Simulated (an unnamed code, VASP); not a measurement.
## Ca2Ge: VASP beside the unnamed code

Wanted: the spread between two codes on one cell, functional and k mesh. The cell comes out of the VASP series on this material, whose earlier steps may have relaxed, scaled or displaced it; both programs get it as it stands.

Program: the unnamed code. Level of theory: plane waves, with VASP 6.6.1 beside it; zone-centre phonons at LDA. Results are calculated unless marked as measured.

In doubt: the program warns that the response may not be converged on this k-mesh, which bears on the force constants and all frequencies.

### 1. The starting structure

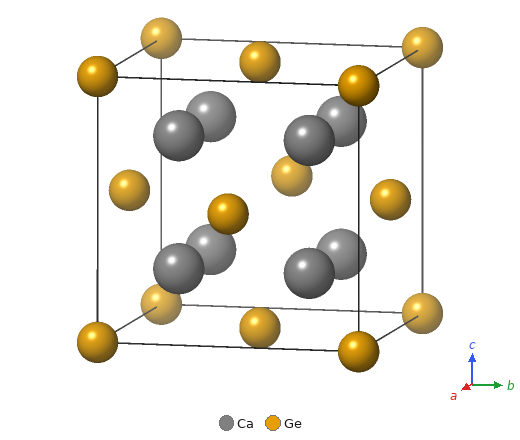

Start, viewed slightly off an axis; calcium grey, germanium orange. This picture shows the conventional cell, with its axes. Some periodic images of atoms are drawn too.

### 2. The unnamed code: zone-centre phonons, LDA

The unnamed code runs on its default PAW (the set named soft_2) files.

Second derivatives magnify differences that forces hide, and they need a tight electronic threshold.

input.yaml

```yaml
crystal:
  lattice:
    - [0.0, 3.593705, 3.593705]
    - [3.593705, 0.0, 3.593705]
    - [3.593705, 3.593705, 0.0]
  atoms:
    - { symbol: Ca, position: [0.75, 0.75, 0.75] }
    - { symbol: Ca, position: [0.25, 0.25, 0.25] }
    - { symbol: Ge, position: [0.0, 0.0, 0.0] }
hamiltonian:
  xc: lda
  pseudopotentials: { kind: paw }
kpoints:
  mp_grid: { grid: [10, 10, 10] }
scf:
  occupations: { method: fixed }
phonons:
  method: dfpt
  qpoints: [[0, 0, 0]]
  dielectric: true
  rigid_motions: translations
```

Started as:

```
$ dft run input.yaml --threads 4 --pin off --max-ram 9216MiB --backend cpu --events-out ev --progress --plain --runs-dir out
```

Numbers of over 12 decimals in the logs are rounded to 6 here.

The log of the run:

```text
Engine: dft, aarch64-unknown-linux-gnu
Pseudopotentials: kind: paw
Pseudopotential: Ca, paw, valence charge 10, recommended cutoff 420 eV (normal), Ca.paw
Pseudopotential: Ge, paw, valence charge 14, recommended cutoff 420 eV (normal), Ge.paw
Functional definition: SPW92
  exchange = slater_x
  correlation = pw_c
Crystal: 3 atoms, lattice volume = 92.823 Å³
Basis set: ecut = 420 eV, 1837 PW (Γ), exchange–correlation on 72×72×72 points (8 copies of the dense FFT grid, shifted against one another)
Bands: 21, of which v1, the nominal top of the filled ones, is band 17 counted from 1 (16 counted from 0)
Symmetry: 48 space group operations
k-points: 171 of 1000 (irreducible under 4 space group operations, time reversal used)
Non-local potential: Ca, projectors of the file, l = 0: 3, l = 1: 2, l = 2: 2
Non-local potential: Ge, projectors of the file, l = 0: 2, l = 1: 2, l = 2: 3, l = 3: 1
PAW form: soft (Blöchl's): semilocal exchange-correlation on the pseudo side does not see the compensation charge
PAW frozen core: Ca, regenerated for the run's functional, and the local potential with it (the file was generated under x = pbe(κ = 0.804, μ = 0.219515), c = pbe(β = 0.066725))
PAW frozen core: Ge, regenerated for the run's functional, and the local potential with it (the file was generated under x = pbe(κ = 0.804, μ = 0.219515), c = pbe(β = 0.066725))
PAW one-centre angular grid: Ca, 110 points (default); XC on 64 Gauss nodes
PAW one-centre angular grid: Ge, 590 points (default); XC on 64 Gauss nodes
Initial density: superposition of atomic densities (neutral atoms: chi_scale 0, normalization atom), corrected by the library's trained network
Initial wavefunctions: pseudopotential atomic-orbital guess
Functional: x = slater, c = lda
SCF iter   1: F=—  HF=-7762.850165 eV  |F-HF|=—  |Δ(HF+E_count)|=         —  Δρ=4.64e-3  dr2=1.19e-2  ethr=1.77e-3  ⟨swp⟩=4.4  Hψ=14846  notcnv=0  defer=198
preconditioner: auto → none  [insulator: Δε(μ)=0.561 eV  Ē_g=4.749 eV  n_scr=14 (ndim 8)  ℏωp=10.9 eV  f_vac=0.008  ε∞_Penn≈6.3]
SCF iter   2: F=—  HF=-7762.849190 eV  |F-HF|=—  |Δ(HF+E_count)|=   9.74e-4  Δρ=2.06e-3  dr2=2.76e-3  ethr=3.49e-5  ⟨swp⟩=3.1  Hψ=8222  notcnv=0  defer=330
SCF iter   3: F=—  HF=-7762.849208 eV  |F-HF|=—  |Δ(HF+E_count)|=   1.78e-5  Δρ=8.42e-4  dr2=6.42e-4  ethr=8.13e-6  ⟨swp⟩=2.2  Hψ=4622  notcnv=0  defer=339
SCF iter   4: F=—  HF=-7762.849108 eV  |F-HF|=—  |Δ(HF+E_count)|=   1.00e-4  Δρ=1.89e-4  dr2=2.70e-5  ethr=1.89e-6  ⟨swp⟩=2.0  Hψ=6501  notcnv=0  defer=334
SCF iter   5: F=—  HF=-7762.849094 eV  |F-HF|=—  |Δ(HF+E_count)|=   1.37e-5  Δρ=2.19e-5  dr2=5.08e-7  ethr=7.95e-8  ⟨swp⟩=2.0  Hψ=6156  notcnv=0  defer=72
SCF iter   6: F=—  HF=-7762.849094 eV  |F-HF|=—  |Δ(HF+E_count)|=   2.38e-7  Δρ=6.09e-6  dr2=1.44e-8  ethr=1.49e-9  ⟨swp⟩=2.0  Hψ=4247  notcnv=0  defer=25
SCF iter   7: F=—  HF=-7762.849094 eV  |F-HF|=—  |Δ(HF+E_count)|=   5.37e-9  Δρ=5.43e-7  dr2=1.12e-10  ethr=4.24e-11  ⟨swp⟩=3.0  Hψ=6623  notcnv=0  defer=25
SCF iter   8: F=-7762.849094 eV  HF=-7762.849094 eV  |F-HF|=0.00e0  |Δ(HF+E_count)|=  5.46e-12  Δρ=5.16e-8  dr2=2.58e-12  ethr=1.00e-12  ⟨swp⟩=9.3  Hψ=22604  notcnv=0
SCF 1 converged in 8 iterations: F = -7762.849094 eV  dr2 = 2.58e-12
  greatest PAW one-centre occupation: 0.998 electrons in one spin orbital (limit 2), on the Ge atom at site 2 (counted from 0), in its partial waves of l = 2
NSCF: frozen V_eff on 2 k-points
DFPT response loops at Γ: preconditioner auto → Resta (q_TF=auto, 2.308 Å⁻¹)  ε∞=10.4 (no band partly filled); β = 1.00, the filter's whole step (`scf.mixing.beta` (0.50) is not read by the response loops at its default; to damp them type it under 1.00, their step now; it binds the ground state too); Broyden in place of MSR1
── the response to a field inside a basis, on 10×10×10 k-points: an SCF that follows is theirs, and a resumed run solves both again ──
Bands: 18, of which v1, the nominal top of the filled ones, is band 17 counted from 1 (16 counted from 0)
k-points: 110 of 1000 (irreducible under 12 space group operations)
Initial density: handed on by an earlier stage of this run
Initial wavefunctions: pseudopotential atomic-orbital guess (no wavefunctions were taken with the density)
Eigensolver: Dense (110 Hₖ)
SCF iter   1: F=—  HF=-7762.845379 eV  |F-HF|=—  |Δ(HF+E_count)|=         —  Δρ=6.74e-5  dr2=1.20e-6  ethr=1.00e-1
preconditioner: auto → none  [insulator: Δε(μ)=0.601 eV  Ē_g=3.745 eV  n_scr=14 (ndim 8)  ℏωp=10.9 eV  f_vac=0.017  ε∞_Penn≈9.5]
SCF iter   2: F=—  HF=-7762.845378 eV  |F-HF|=—  |Δ(HF+E_count)|=   9.34e-7  Δρ=5.23e-5  dr2=1.11e-6  ethr=3.54e-9
SCF iter   3: F=—  HF=-7762.845378 eV  |F-HF|=—  |Δ(HF+E_count)|=   2.47e-7  Δρ=1.47e-5  dr2=3.21e-7  ethr=3.28e-9
SCF iter   4: F=-7762.845378 eV  HF=-7762.845378 eV  |F-HF|=1.04e-8  |Δ(HF+E_count)|=   1.11e-7  Δρ=3.44e-6  dr2=1.59e-8  ethr=9.45e-10
SCF 1 converged in 4 iterations: F = -7762.845378 eV  dr2 = 1.59e-8
DFPT response loops at Γ: preconditioner auto → Resta (q_TF=auto, 2.308 Å⁻¹)  ε∞=10.0 (no band partly filled); β = 1.00, the filter's whole step (`scf.mixing.beta` (0.50) is not read by the response loops at its default; to damp them type it under 1.00, their step now; it binds the ground state too); Broyden in place of MSR1
WARN: field response: ε∞ stands inside a basis, on 10×10×10 points; the force constants stand on the 10×10×10 k-mesh, whose period is 12.70 times the interband length at k = (0.0000, -0.5000, -0.5000), direct gap 0.550 eV, under 14: take them and everything formed from them as unconverged, and compare with a denser kpoints.mp_grid
SCF converged after 8 iterations
Free energy (F): -7762.849094 eV
Harris-Foulkes:  -7762.849094 eV  (|F-HF|=0.00e0)
Internal energy: -7762.849094 eV  (E = F + TS)
E sigma→0 (E₀):  -7762.849094 eV
Fermi energy:    5.540373 eV
--- Per-component energies (eV) ---
  E_band       = -476.250986
  E_kinetic    = 665.635306
  E_local      = -4317.147560  (includes V_loc(G=0)·N_el)
  E_nonlocal   = 555.002253
  E_hartree    = 1736.536486
  E_xc         = -344.905644
  E_vxc        = -404.173114  (∫ρ·V_xc dr)
  E_paw        = -3573.521282  (= ΣΔE_a)
  E_vpaw       = -448.641131  (= ΣTr[D̂ρ^β])
  E_aug_tail   = 0.000332  (compensation charges beyond the density's cutoff)
  E_ewald      = -2486.923642
  E_core_change = 2.474658  (= ΣΔE_core)
  E_smearing   = -0.000000  (= −TS)
  E_closure    = -0.000000  (closes the sum)
  Σ components = -7762.849094   (vs F -7762.849094, Δ=0.00e0)
--- Band table (eV; the first three rows and the last of 171) ---
  k-point 0: bands = [... 13 lower, -1.7731, 5.1467, 5.1467, 5.1467, 6.7098, 7.3567, 7.3567, 10.4881]
  k-point 1: bands = [... 13 lower, -1.7257, 4.8433, 5.1765, 5.1765, 7.1421, 7.3848, 7.3848, 10.0642]
  k-point 2: bands = [... 13 lower, -1.5973, 4.3518, 5.2554, 5.2554, 7.4745, 7.4745, 7.9338, 9.4757]
  k-point 170: bands = [... 13 lower, -1.0732, 4.1933, 4.3876, 5.3112, 6.7133, 8.0765, 8.1274, 8.7710]
--- Phonons (Γ-DFPT): 2 representative perturbations + reference, on 171 of 1000 k-points (Σ response iterations 6) ---
  k mesh reduced under 4 symmetry operations, with k and −k counted as one. Each operation leaves every solved perturbation unchanged. A smaller set is not considered because the run solves the response to a homogeneous field
  ASR residual: 1.362e-5 → 0.000e0 eV/Å²; symmetrization residual: 4.901e-6 eV/Å²
  ASR residual per site (eV/Å²): 1.36e-5 1.36e-5 6.53e-6
  Γ frequencies (cm⁻¹): 0.00 0.00 0.00 145.16 145.16 145.16 178.24 178.24 178.24
  ε∞ (high-frequency dielectric tensor):
       12.670514     0.000000     0.000000
        0.000000    12.670514     0.000000
        0.000000     0.000000    12.670514
  ε⁰ (static dielectric tensor: ions relaxed, cell fixed):
       21.276433    -0.000000     0.000000
       -0.000000    21.276433     0.000000
        0.000000     0.000000    21.276433
  ε⁰ − ε∞ (ionic part):
        8.605920    -0.000000     0.000000
       -0.000000     8.605920     0.000000
        0.000000     0.000000     8.605920
  softest optical mode at Γ: 145.16 cm⁻¹; the repairs (sum rule, projections) moved no ω² at Γ by more than (0.63 cm⁻¹)²
  Born effective charges Z* (e; rows j = field, columns β = displacement):
    site 0:
         1.80513    0.00000   -0.00000
        -0.00000    1.80513    0.00000
         0.00000    0.00000    1.80513
    site 1:
         1.80513    0.00000    0.00000
         0.00000    1.80513    0.00000
        -0.00000    0.00000    1.80513
    site 2:
        -3.61025   -0.00000    0.00000
         0.00000   -3.61025   -0.00000
         0.00000   -0.00000   -3.61025
  Z* charge neutrality: 2.198e-3 e pre-enforcement
  solved inside a basis spanned on kpoints, on 10×10×10 k-points, its susceptibility summed on 14×14×14: ε∞ is read to err by 3.6e-2, Z* by 1.6e-2 e (field_mesh: kpoints solves on kpoints); Z* is corrected for what the basis lacks
  optical modes at Γ without the LO–TO term, one row a degenerate level:
      ω (cm⁻¹)  modes    IR ((D/Å)²/amu)
        145.16      3            23.6750
        178.24      3             0.0000
  optical modes at Γ + LO–TO along q̂ = [1.0000, 0.0000, 0.0000]:
      ω (cm⁻¹)  modes    IR ((D/Å)²/amu)
        145.16      2            15.7833
        178.24      3             0.0000
        188.10      1             7.8917
  optical modes at Γ + LO–TO along q̂ = [0.0000, 1.0000, 0.0000]:
      ω (cm⁻¹)  modes    IR ((D/Å)²/amu)
        145.16      2            15.7833
        178.24      3             0.0000
        188.10      1             7.8917
  optical modes at Γ + LO–TO along q̂ = [0.0000, 0.0000, 1.0000]:
      ω (cm⁻¹)  modes    IR ((D/Å)²/amu)
        145.16      2            15.7833
        178.24      3             0.0000
        188.10      1             7.8917
--- Phonons (arbitrary-q DFPT): 1 explicit q-point ---
  q = [0, 0, 0] (of the zone-centre solve; hermiticity 3.01e-6, symmetrization 8.72e-8): -0.00 0.00 0.00 145.16 145.16 145.16 178.24 178.24 178.24
  sum rule: each row above includes the acoustic sum rule's correction from the zone centre's row sums; it moved no ω² by more than (0.30 cm⁻¹)²
```

Run time: 64 s. Hardware: 4 threads of Arm Neoverse V1, shared host; peak memory 1.5 GiB.

The column dr2 measures how far the density is from self-consistency, as an energy; F and HF (Harris–Foulkes) agree once it is small.

(Continued in part 2 of 3.)

[Lines on the potential files, build, host, timing and source positions are cut from VASP's logs without a mark.]

[Logs are printed without paths, hosts, clocks, repeated set-up lines and the standing remarks that a program may print on its own settings, such as how far it seeks lower states.]

[Hosts, paths, dates, database ids (printed as entryN), source tags and the programs' standing remarks are cut or masked in the printed files.]
